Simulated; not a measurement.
# Charge state +1 of V_O-V_Sr in SrO (Fm-3m)

Aim: the structure, spin and electronic states of V_O-V_Sr in SrO (Fm-3m) with charge +1. The model is a cell of 54 host atoms with 1 O and 1 Sr taken out.

Program: an electronic-structure code. Level of theory: plane-wave PAW DFT, r2SCAN; relaxation and single points of a defect supercell at fixed charge in a uniform background. Results are calculated unless marked as measured.

### Step 1. Set-up

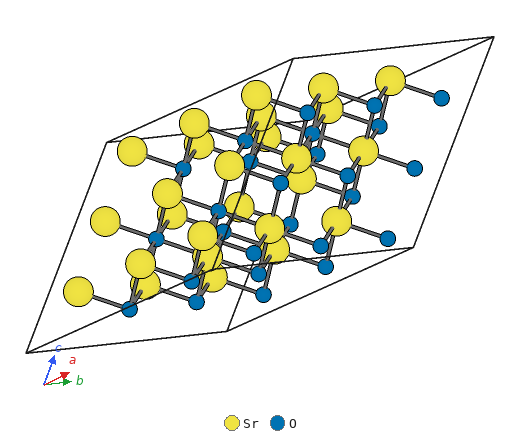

Start, viewed from a free direction; strontium yellow, oxygen blue.

The cell holds 52 atoms: 26 Sr and 26 O. Its edges and angles: a = 10.947 Å, b = 10.947 Å, c = 10.947 Å, α = 60.0°, β = 60.0°, γ = 60.0°. It derives from SrO (space group Fm-3m). Nearest the centre at fractional (0.583, 0.583, 0.417): O33 at 2.88 Å, O45 at 2.88 Å, Sr30 at 2.88 Å, Sr42 at 2.88 Å, O35 at 2.88 Å, O47 at 2.88 Å, Sr32 at 2.88 Å, Sr44 at 2.88 Å. The cell carries charge +1.

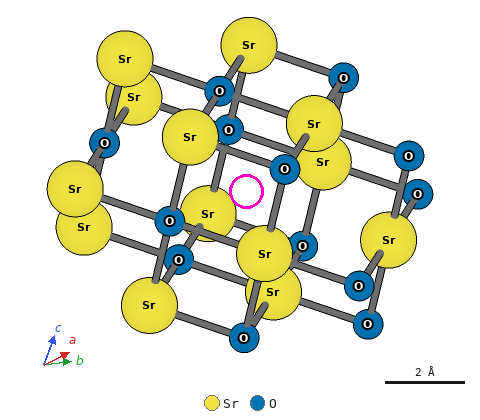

The atoms within 5 Å of the centre. A ring marks the centre wherever it is empty.

Structure file:

```xyz
52
Lattice="0.0000 7.7404 7.7404 7.7404 0.0000 7.7404 7.7404 7.7404 0.0000" Properties=species:S:1:pos:R:3 pbc="T T T"
Sr    2.5801    2.5801    2.5801
O     0.0000    0.0000    0.0000
Sr    5.1603    5.1603    2.5801
O     2.5801    2.5801    0.0000
Sr    7.7404    7.7404    2.5801
O     5.1603    5.1603    0.0000
Sr    5.1603    2.5801    5.1603
O     2.5801    0.0000    2.5801
Sr    7.7404    5.1603    5.1603
O     5.1603    2.5801    2.5801
Sr   10.3205    7.7404    5.1603
O     7.7404    5.1603    2.5801
Sr    7.7404    2.5801    7.7404
O     5.1603    0.0000    5.1603
Sr   10.3205    5.1603    7.7404
O     7.7404    2.5801    5.1603
Sr   12.9007    7.7404    7.7404
O    10.3205    5.1603    5.1603
Sr    2.5801    5.1603    5.1603
O     0.0000    2.5801    2.5801
Sr    5.1603    7.7404    5.1603
O     2.5801    5.1603    2.5801
Sr    7.7404   10.3205    5.1603
O     5.1603    7.7404    2.5801
Sr    5.1603    5.1603    7.7404
O     2.5801    2.5801    5.1603
O     5.1603    5.1603    5.1603
Sr   10.3205   10.3205    7.7404
O     7.7404    7.7404    5.1603
Sr    7.7404    5.1603   10.3205
O     5.1603    2.5801    7.7404
Sr   10.3205    7.7404   10.3205
O     7.7404    5.1603    7.7404
Sr   12.9007   10.3205   10.3205
O    10.3205    7.7404    7.7404
Sr    2.5801    7.7404    7.7404
O     0.0000    5.1603    5.1603
Sr    5.1603   10.3205    7.7404
O     2.5801    7.7404    5.1603
Sr    7.7404   12.9007    7.7404
O     5.1603   10.3205    5.1603
Sr    5.1603    7.7404   10.3205
O     2.5801    5.1603    7.7404
Sr    7.7404   10.3205   10.3205
O     5.1603    7.7404    7.7404
Sr   10.3205   12.9007   10.3205
O     7.7404   10.3205    7.7404
Sr    7.7404    7.7404   12.9007
O     5.1603    5.1603   10.3205
Sr   10.3205   10.3205   12.9007
Sr   12.9007   12.9007   12.9007
O    10.3205   10.3205   10.3205
```

The host's dielectric constants go in as inputs: 3.86 for the electrons alone, 21.43 with the ions, computed on the host (DFPT, PBEsol, on the r2SCAN cell), and a cell off the functional's own equilibrium shifts the ionic part.

The cell's shortest repeat is 10.9 Å.

The run is spin-polarised, with the moment locked to 1 μB.

### Step 2. Geometry, r2SCAN

Random displacements of about 0.05 Å break the site symmetry at the start, so that the relaxation can reach a distorted minimum if there is one. Forces are taken at one point at (¼, ¼, ¼). The cell holds 1 electron fewer than the neutral one, with a uniform background that keeps it neutral on the whole. The electron count is odd, so at least one spin is unpaired; this run locks the moment at 1 μB.

qp1_M1.relax/input.yaml

```yaml
crystal:
  lattice:
    - [0.0, 2.58013597, 2.58013597]
    - [2.58013597, 0.0, 2.58013597]
    - [2.58013597, 2.58013597, 0.0]
  atoms:
    - { symbol: Sr, position: [0.5, 0.5, 0.5] }
    - { symbol: O, position: [0.0, 0.0, 0.0] }
  supercell: [3, 3, 3]
  defects: [{ vacancy: 51 }, { vacancy: 26 }]
total_charge: 1
basis:
  ecutwfc: 500
  xc_grid: 2
hamiltonian:
  xc: r2scan
  pseudopotentials: { kind: paw, paw: { folder: soft_1 } }
kpoints:
  mp_grid: { grid: [1, 1, 1], shift: [0.25, 0.25, 0.25] }
magnetization:
  spin_polarized: true
  initial_magnetization: 1
  spin_locking: { lock_magnetization: hard }
scf:
  occupations: { method: fixed }
  max_iter: 60
output:
  forces: true
  charged_corrections:
    epsilon: 3.86
    static_epsilon: 21.43
    defect_position: [0.583333, 0.583333, 0.416667]
relax:
  f_tol: 0.02
  max_steps: 80
  random_displacement: { amplitude: 0.05, seed: 7884 }
checkpoint:
  write: "../qp1_M1.relax.run"
  compress: false
  write_wavefunctions: true
  write_every: 100000
```

Launch:

```console
dft run input.yaml --threads 4 --pin off --max-ram 15073MiB --backend cpu --events-out ev --progress --plain --runs-dir out
```

Numbers of over 12 decimals in the logs are rounded to 6 here.

The program printed:

```text
[... repeated set-up lines and file paths are left out, and long positions are rounded to six places ...]
Warning: This run holds its total moment fixed (magnetization.spin_locking.lock_magnetization: hard) and mixes its density by anderson or broyden (scf.mixing.algorithm, typed or taken by auto). [...]
Engine: dft, aarch64-unknown-linux-gnu
Pseudopotentials: kind: paw
Pseudopotential: Sr, paw, valence charge 10, recommended cutoff 500 eV (meta_gga), soft_1/Sr.paw
Pseudopotential: O, paw, valence charge 6, recommended cutoff 500 eV (meta_gga), soft_1/O.paw
Functional definition: r2SCAN
  parameter k0 = 0.174
  parameter k1 = 0.065
  parameter a1 = 4.9479
  exchange = r2scan_x(k0 = k0, k1 = k1, a1 = a1)
  correlation = r2scan_c
Crystal: 52 atoms, lattice volume = 927.516 Å³
Basis set: ecut = 500 eV, 23505 PW (Γ), exchange–correlation on 160×160×160 points (8 copies of the dense FFT grid, shifted against one another)
Bands: 260, of which v1, the nominal top of the filled ones, is band 208 counted from 1 (207 counted from 0)
Symmetry: 1 space group operations
k-points: 1
Non-local potential: Sr, projectors of the file, l = 0: 3, l = 1: 2, l = 2: 2
Non-local potential: O, projectors of the file, l = 0: 2, l = 1: 2, l = 2: 1
PAW form: soft (Blöchl's): semilocal exchange-correlation on the pseudo side does not see the compensation charge
PAW frozen core: Sr, regenerated for the run's functional (the file was generated under x = pbe(κ = 0.804, μ = 0.219515), c = pbe(β = 0.066725))
PAW frozen core: O, regenerated for the run's functional (the file was generated under x = pbe(κ = 0.804, μ = 0.219515), c = pbe(β = 0.066725))
PAW one-centre angular grid: Sr, 302 points (default); XC on 160 Gauss nodes
PAW one-centre angular grid: O, 302 points (default); XC on 160 Gauss nodes
Initial density: superposition of atomic densities (chi_scale 0.1, normalization cell, long waves kept (reshape's long-wave potential 0.29 eV rms))
Starting moments: Σ|m| = 1 μB on 52 of 52 sites
Initial wavefunctions: pseudopotential atomic-orbital guess
Functional: x = r2scan, c = r2scan; τ floored in thin density (d = 2e-4 eV/Å³)
SCF iter   1: F=—  HF=-107308.190958 eV  |F-HF|=—  |Δ(HF+E_count)|=         —  Δρ=4.05e-2 (↑3.57e-2 ↓4.05e-2)  dr2=4.96e1  dr2_τ=5.28e-1  dr2_m=4.37e-1  M=1.000 μB ∫|m|=1.096 μB  β_m=1.20  ethr=3.10e-3  ⟨swp⟩=17.0  Hψ=3074  notcnv=0  defer=98
preconditioner: auto → Resta (q_TF=auto, 2.386 Å⁻¹)  ε∞=3.1  [insulator: Δε(μ)=0.096 eV  Ē_g=15.898 eV  n_scr=180 (ndim 8)  ℏωp=23.2 eV  f_vac=0.003  ε∞_Penn≈3.1]
spin=Collinear: Resta preconditioning applied to the charge; magnetization (m = ρ↑ − ρ↓) channel mixes plain (no charge-response kernel on spin).
SCF iter   2: F=—  HF=-107304.253579 eV  |F-HF|=—  |Δ(HF+E_count)|=    3.94e0  Δρ=2.26e-2 (↑1.64e-2 ↓2.26e-2)  dr2=1.45e1  dr2_τ=2.72e-1  dr2_m=6.24e-1  M=1.000 μB ∫|m|=1.248 μB  β_m=1.20  ethr=3.10e-3  ⟨swp⟩=3.0  Hψ=915  notcnv=0  defer=99  κ⁻¹=1.0e0(r=1)
SCF iter   3: F=—  HF=-107304.229368 eV  |F-HF|=—  |Δ(HF+E_count)|=   2.42e-2  Δρ=1.20e-2 (↑1.19e-2 ↓1.20e-2)  dr2=7.14e0  dr2_τ=5.05e-2  dr2_m=1.74e-2  M=1.000 μB ∫|m|=1.244 μB  β_m=1.20  ethr=3.10e-3  ⟨swp⟩=3.0  Hψ=882  notcnv=0  defer=101  κ⁻¹=9.1e-2(r=2)
SCF iter   4: F=—  HF=-107305.161844 eV  |F-HF|=—  |Δ(HF+E_count)|=   9.32e-1  Δρ=2.14e-2 (↑7.11e-3 ↓2.14e-2)  dr2=8.45e0  dr2_τ=1.10e-1  dr2_m=8.30e-1  M=1.000 μB ∫|m|=1.368 μB  β_m=1.20  ethr=1.72e-3  ⟨swp⟩=4.0  Hψ=459  notcnv=0  defer=100  κ⁻¹=2.6e-2(r=3)
SCF iter   5: F=—  HF=-107304.973774 eV  |F-HF|=—  |Δ(HF+E_count)|=   1.88e-1  Δρ=1.40e-2 (↑6.34e-3 ↓1.40e-2)  dr2=4.74e0  dr2_τ=4.22e-2  dr2_m=2.87e-1  M=1.000 μB ∫|m|=1.294 μB  β_m=1.20  ethr=1.72e-3  ⟨swp⟩=2.0  Hψ=727  notcnv=0  defer=99  κ⁻¹=4.5e-3(r=4)
SCF iter   6: F=—  HF=-107305.263019 eV  |F-HF|=—  |Δ(HF+E_count)|=   2.89e-1  Δρ=1.91e-2 (↑3.72e-3 ↓1.91e-2)  dr2=4.32e0  dr2_τ=9.24e-2  dr2_m=8.45e-1  M=1.000 μB ∫|m|=1.408 μB  β_m=1.20  ethr=1.14e-3  ⟨swp⟩=3.5  Hψ=943  notcnv=0  defer=99  κ⁻¹=1.1e-3(r=5)
SCF iter   7: F=—  HF=-107305.420643 eV  |F-HF|=—  |Δ(HF+E_count)|=   1.58e-1  Δρ=1.19e-2 (↑2.01e-3 ↓1.19e-2)  dr2=2.13e0  dr2_τ=3.36e-2  dr2_m=2.74e-1  M=1.000 μB ∫|m|=1.320 μB  β_m=1.20  ethr=1.04e-3  ⟨swp⟩=3.0  Hψ=908  notcnv=0  defer=101  κ⁻¹=1.0e-3(r=6)
SCF iter   8: F=—  HF=-107305.366371 eV  |F-HF|=—  |Δ(HF+E_count)|=   5.43e-2  Δρ=9.52e-3 (↑1.68e-3 ↓9.52e-3)  dr2=1.40e0  dr2_τ=1.90e-2  dr2_m=1.73e-1  M=1.000 μB ∫|m|=1.309 μB  β_m=1.20  ethr=5.14e-4  ⟨swp⟩=1.5  Hψ=494  notcnv=0  defer=101  κ⁻¹=4.2e-4(r=7)
SCF iter   9: F=—  HF=-107305.285620 eV  |F-HF|=—  |Δ(HF+E_count)|=   8.08e-2  Δρ=6.20e-3 (↑1.21e-3 ↓6.20e-3)  dr2=6.13e-1  dr2_τ=8.39e-3  dr2_m=7.76e-2  M=1.000 μB ∫|m|=1.291 μB  β_m=1.20  ethr=3.37e-4  ⟨swp⟩=3.0  Hψ=616  notcnv=0  defer=101  κ⁻¹=2.6e-4(r=8)
SCF iter  10: F=—  HF=-107305.317231 eV  |F-HF|=—  |Δ(HF+E_count)|=   3.16e-2  Δρ=1.32e-2 (↑9.30e-4 ↓1.32e-2)  dr2=2.55e0  dr2_τ=3.56e-2  dr2_m=3.58e-1  M=1.000 μB ∫|m|=1.307 μB  β_m=1.20  ethr=1.48e-4  ⟨swp⟩=2.0  Hψ=512  notcnv=0  defer=101  κ⁻¹=4.7e-4(r=8)
SCF iter  11: F=—  HF=-107305.312492 eV  |F-HF|=—  |Δ(HF+E_count)|=   4.74e-3  Δρ=7.29e-3 (↑6.20e-4 ↓7.29e-3)  dr2=7.46e-1  dr2_τ=1.05e-2  dr2_m=1.16e-1  M=1.000 μB ∫|m|=1.297 μB  β_m=1.20  ethr=1.48e-4  ⟨swp⟩=2.0  Hψ=622  notcnv=0  defer=101  κ⁻¹=1.9e-4(r=8)
SCF iter  12: F=—  HF=-107305.296172 eV  |F-HF|=—  |Δ(HF+E_count)|=   1.63e-2  Δρ=5.52e-3 (↑2.98e-4 ↓5.52e-3)  dr2=4.42e-1  dr2_τ=6.40e-3  dr2_m=6.35e-2  M=1.000 μB ∫|m|=1.268 μB  β_m=1.20  ethr=1.48e-4  ⟨swp⟩=2.0  Hψ=522  notcnv=0  defer=101  κ⁻¹=1.9e-4(r=8)
SCF iter  13: F=—  HF=-107305.294930 eV  |F-HF|=—  |Δ(HF+E_count)|=   1.24e-3  Δρ=5.06e-3 (↑3.07e-4 ↓5.06e-3)  dr2=3.67e-1  dr2_τ=5.37e-3  dr2_m=5.30e-2  M=1.000 μB ∫|m|=1.260 μB  β_m=1.20  ethr=1.07e-4  ⟨swp⟩=1.0  Hψ=430  notcnv=0  defer=101  κ⁻¹=2.0e-5(r=8)
SCF iter  14: F=—  HF=-107305.318975 eV  |F-HF|=—  |Δ(HF+E_count)|=   2.40e-2  Δρ=1.32e-2 (↑2.36e-4 ↓1.32e-2)  dr2=2.50e0  dr2_τ=3.48e-2  dr2_m=3.68e-1  M=1.000 μB ∫|m|=1.309 μB  β_m=1.20  ethr=8.85e-5  ⟨swp⟩=2.0  Hψ=441  notcnv=0  defer=101  κ⁻¹=2.2e-5(r=8)
SCF iter  15: F=—  HF=-107305.291775 eV  |F-HF|=—  |Δ(HF+E_count)|=   2.72e-2  Δρ=4.30e-3 (↑1.70e-4 ↓4.30e-3)  dr2=2.60e-1  dr2_τ=3.69e-3  dr2_m=4.02e-2  M=1.000 μB ∫|m|=1.260 μB  β_m=1.20  ethr=8.85e-5  ⟨swp⟩=2.0  Hψ=521  notcnv=0  defer=101  κ⁻¹=1.2e-5(r=8)
[...]
SCF iter   5: F=—  HF=-107307.516075 eV  |F-HF|=—  |Δ(HF+E_count)|=   1.69e-3  Δρ=4.47e-5 (↑1.55e-5 ↓4.47e-5)  dr2=3.11e-5  dr2_τ=5.88e-7  dr2_m=3.64e-6  M=1.000 μB ∫|m|=1.244 μB  β_m=1.20  ethr=1.22e-8  ⟨swp⟩=1.5  Hψ=445  notcnv=0  defer=96  κ⁻¹=3.4e-3(r=4)
SCF iter   6: F=—  HF=-107307.516075 eV  |F-HF|=—  |Δ(HF+E_count)|=   8.95e-7  Δρ=8.80e-6 (↑8.80e-6 ↓8.53e-6)  dr2=1.84e-6  dr2_τ=4.27e-8  dr2_m=1.94e-8  M=1.000 μB ∫|m|=1.244 μB  β_m=1.20  ethr=7.50e-9  ⟨swp⟩=2.0  Hψ=632  notcnv=0  defer=96  κ⁻¹=5.2e-4(r=5)
SCF iter   7: F=—  HF=-107307.516075 eV  |F-HF|=—  |Δ(HF+E_count)|=   2.19e-7  Δρ=8.33e-6 (↑5.24e-6 ↓8.33e-6)  dr2=1.29e-6  dr2_τ=2.23e-8  dr2_m=7.36e-8  M=1.000 μB ∫|m|=1.244 μB  β_m=1.20  ethr=4.43e-10  ⟨swp⟩=2.5  Hψ=811  notcnv=0  defer=96  κ⁻¹=1.4e-4(r=6)
SCF iter   8: F=—  HF=-107307.516075 eV  |F-HF|=—  |Δ(HF+E_count)|=   1.15e-7  Δρ=6.01e-6 (↑2.70e-6 ↓6.01e-6)  dr2=5.32e-7  dr2_τ=1.31e-8  dr2_m=7.28e-8  M=1.000 μB ∫|m|=1.244 μB  β_m=1.20  ethr=3.11e-10  ⟨swp⟩=2.5  Hψ=832  notcnv=0  defer=96  κ⁻¹=8.8e-5(r=7)
SCF iter   9: F=—  HF=-107307.516075 eV  |F-HF|=—  |Δ(HF+E_count)|=   4.06e-8  Δρ=3.27e-6 (↑1.34e-6 ↓3.27e-6)  dr2=1.56e-7  dr2_τ=3.48e-9  dr2_m=1.97e-8  M=1.000 μB ∫|m|=1.244 μB  β_m=1.20  ethr=1.28e-10  ⟨swp⟩=2.0  Hψ=612  notcnv=0  defer=96  κ⁻¹=2.8e-5(r=8)
SCF iter  10: F=—  HF=-107307.516075 eV  |F-HF|=—  |Δ(HF+E_count)|=   1.05e-8  Δρ=1.55e-6 (↑9.60e-7 ↓1.55e-6)  dr2=3.71e-8  dr2_τ=8.42e-10  dr2_m=3.16e-9  M=1.000 μB ∫|m|=1.244 μB  β_m=1.20  ethr=2.41e-11  ⟨swp⟩=4.0  Hψ=1432  notcnv=0  κ⁻¹=5.6e-5(r=8)
SCF iter  11: F=-107307.516075 eV  HF=-107307.516075 eV  |F-HF|=1.92e-9  |Δ(HF+E_count)|=   5.57e-9  Δρ=8.13e-7 (↑6.24e-7 ↓8.13e-7)  dr2=1.02e-8  dr2_τ=2.48e-10  dr2_m=5.58e-10  M=1.000 μB ∫|m|=1.244 μB  ethr=8.95e-12  ⟨swp⟩=3.0  Hψ=1078  notcnv=0
SCF 6 converged in 11 iterations: F = -107307.516075 eV  dr2 = 1.02e-8
relax step   6: F+E_penalty+E_count = -107307.51607494 eV  Δ(F+E_penalty+E_count) = -3.254e-4 eV  max|allowed force component| = 7.269e-3 eV/Å  Δτ_max = 0.0052 Å  (11 SCF iters, accepted)
NSCF: frozen V_eff on 1 k-points
the band table was solved once a step of the walk had ended and its energy, with any forces and stress, was formed, with the checks that follow a solve (2779 applications of the Hamiltonian). They found nothing against the state; [...]
iter 1 solved again at ethr=2.50e-12 eV; its pass at ethr=3.10e-3 eV (dr2=1.04e-8 eV) is discarded
SCF iter   1: F=—  HF=-107307.516075 eV  |F-HF|=—  |Δ(HF+E_count)|=         —  Δρ=8.14e-7 (↑6.23e-7 ↓8.14e-7)  dr2=1.02e-8  dr2_τ=2.48e-10  dr2_m=5.58e-10  M=1.000 μB ∫|m|=1.244 μB  β_m=1.20  ethr=2.50e-12  ⟨swp⟩=2.0  Hψ=1785  notcnv=0
SCF iter   2: F=-107307.516075 eV  HF=-107307.516075 eV  |F-HF|=2.94e-9  |Δ(HF+E_count)|=   1.69e-9  Δρ=4.83e-7 (↑4.71e-7 ↓4.83e-7)  dr2=4.19e-9  dr2_τ=1.16e-10  dr2_m=1.01e-10  M=1.000 μB ∫|m|=1.244 μB  ethr=2.46e-12  ⟨swp⟩=2.5  Hψ=962  notcnv=0
SCF 7 converged in 2 iterations: F = -107307.516075 eV  dr2 = 4.19e-9
NSCF: frozen V_eff on 1 k-points
the band table was solved once a step of the walk had ended and its energy, with any forces and stress, was formed, with the checks that follow a solve (1847 applications of the Hamiltonian). They found nothing against the state; [...]
SCF converged after 2 iterations
Stability not checked: this state was not tested for a lower state beside it, because the mixer in use, unlike msr1, does not test its closes by its own steps (another_mixer; see scf.mixing.algorithm and scf.lower_state_search)
Magnetization: 1.0000 μB (208.0000 up, 207.0000 down)
Absolute magnetization: 1.2423 μB (∫|ρ↑−ρ↓|, with the PAW one-centre terms)
Spin contamination: 0.0061 ħ² per cell (⟨S²⟩ above its minimum at these occupations)
Per-site moments (μB) at R_I (Å): [(-0.000330953, 1.060782), (0.110542, 0.989699), (-0.000335947, 1.060850), [... 49 left out ...]
Free energy (F): -107307.516075 eV
Harris-Foulkes:  -107307.516075 eV  (|F-HF|=2.94e-9)
Internal energy: -107307.516075 eV  (E = F + TS)
E sigma→0 (E₀):  -107307.516075 eV
Fermi energy:    7.063816 (↑ 7.017166, ↓ 7.063816) eV
--- Per-component energies (eV) ---
  E_band       = -2040.974469
  E_kinetic    = 10529.403980
  E_local      = -25058.995909  (includes V_loc(G=0)·N_el)
  E_nonlocal   = 7387.639374
  E_hartree    = 7066.234654
  E_xc         = -6178.243276
  E_vxc        = -7155.817434  (∫ρ·V_xc dr)
  E_paw        = -74782.173266  (= ΣΔE_a)
  E_vpaw       = -2287.275322  (= ΣTr[D̂ρ^β])
  E_aug_tail   = 0.006948  (compensation charges beyond the density's cutoff)
  E_vtau       = 411.595182  (kinetic-family band-sum trace: ∫τ·v_τ [+ j·A + Jᵃ·Aᵃ] dr)
  E_ewald      = -26266.761169
  E_core_change = -4.627410  (= ΣΔE_core)
  E_smearing   = -0.000000  (= −TS)
  E_closure    = 0.000000  (closes the sum)
  E_deformation_potential = 17.893349  (in the stress; not in F)
  Σ components = -107307.516075   (vs F -107307.516075, Δ=0.00e0)
--- Forces (eV/Å), atoms counted from 1 ---
  atom   1  Sr     0.00016675     0.00031832    -0.00014897
  atom   2  O      0.00042842    -0.00066084     0.00056704
  [... 22 atoms left out ...]
  atom  25  Sr     0.00136296     0.00000793     0.00120869
  [... 3 atoms left out ...]
  atom  29  O     -0.00025834     0.00017890     0.00420886
  atom  30  Sr     0.00025772     0.00031900    -0.00029676
  [... 1 atom left out ...]
  atom  32  Sr     0.00031750    -0.00003545     0.00075781
  atom  33  O     -0.00041869    -0.00362713     0.00051197
  [... 1 atom left out ...]
  atom  35  O      0.00281503    -0.00014355    -0.00035663
  [... 6 atoms left out ...]
  atom  42  Sr     0.00089981     0.00008386     0.00126147
  [... 1 atom left out ...]
  atom  44  Sr     0.00042257    -0.00064943     0.00167790
  atom  45  O     -0.00273090    -0.00010424    -0.00014184
  [... 1 atom left out ...]
  atom  47  O     -0.00041289     0.00194062    -0.00030096
  [... 5 atoms left out ...]
  max |Σ_I F_I| component: 4.81e-3 eV/Å
--- Charged-cell corrections in eV (Makov–Payne, q = +1.000 e, ε = 21.430) ---
  F (periodic)     = -107307.516075  (uncorrected; the corrections below are reported, never added to it)
  E_corr1          = +0.099502  (monopole, q²α_M/2εL)
  F Makov-Payne    = -107307.416573  (F + E_corr1; no measured alignment; for a localised charge, not one spread in a band: unchecked)
  no potential alignment in this run, which stands beside a crystal: run the host's input off dft write-host-input, and read the two finished runs by dft place-levels (neither reads a slab, a wire or a sheet, whose cell leaves a vacuum)
--- Band table (eV) ---
  k-point 0 ↑: bands = ["-26.5061", "-26.4552", "-26.4448", "-26.4431", [... 252 left out ...] "14.9849", "15.0745", "15.1415", "15.1600"]
  k-point 0 ↓: bands = ["-26.5069", "-26.4563", "-26.4460", "-26.4443", [... 252 left out ...] "14.9938", "15.0826", "15.1473", "15.1701"]
--- Relaxed structure (6 steps of the walk, 6 accepted, 0 SCFs on fresh bases) ---
  F+E_penalty+E_count = -107307.51607494 eV   max|allowed force component| = 7.269e-3 eV/Å
  atoms:
    - { symbol: Sr, position: [0.167210, 0.167314, 0.166204] }
    - { symbol: O, position: [-0.003572, -0.003508, 0.003943] }
    [... 22 atoms left out ...]
    - { symbol: Sr, position: [0.500528, 0.500604, 0.171641] }
    [... 3 atoms left out ...]
    - { symbol: O, position: [0.319602, 0.319725, 0.680679] }
    - { symbol: Sr, position: [0.486895, 0.844954, 0.155585] }
    [... 1 atom left out ...]
    - { symbol: Sr, position: [0.486812, 0.844905, 0.513362] }
    - { symbol: O, position: [0.322452, 0.682905, 0.317673] }
    [... 1 atom left out ...]
    - { symbol: O, position: [0.322367, 0.682959, 0.677700] }
    [... 6 atoms left out ...]
    - { symbol: Sr, position: [0.844831, 0.486971, 0.155608] }
    [... 1 atom left out ...]
    - { symbol: Sr, position: [0.844805, 0.486905, 0.513368] }
    - { symbol: O, position: [0.682817, 0.322541, 0.317652] }
    [... 1 atom left out ...]
    - { symbol: O, position: [0.682880, 0.322454, 0.677719] }
    [... 5 atoms left out ...]
```

Elapsed: 6.1 min, on 4 threads of Arm Neoverse V2, shared host; peak memory 3.7 GiB; 24 min of CPU time.

[end of part 1 of 2]

[Logs are printed without paths, hosts, clocks, repeated set-up lines and the standing remarks that a program may print on its own settings, such as how far it seeks lower states.]

[Hosts, paths, dates, database ids (printed as entryN), source tags and the programs' standing remarks are cut or masked in the printed files.]

[A defect's name tells the site on which it was built; relaxed atoms can leave that site.]

[For some hosts the program warned that the k-mesh of the response run may be too coarse for force constants and the static dielectric constant; such warnings are not shown here.]
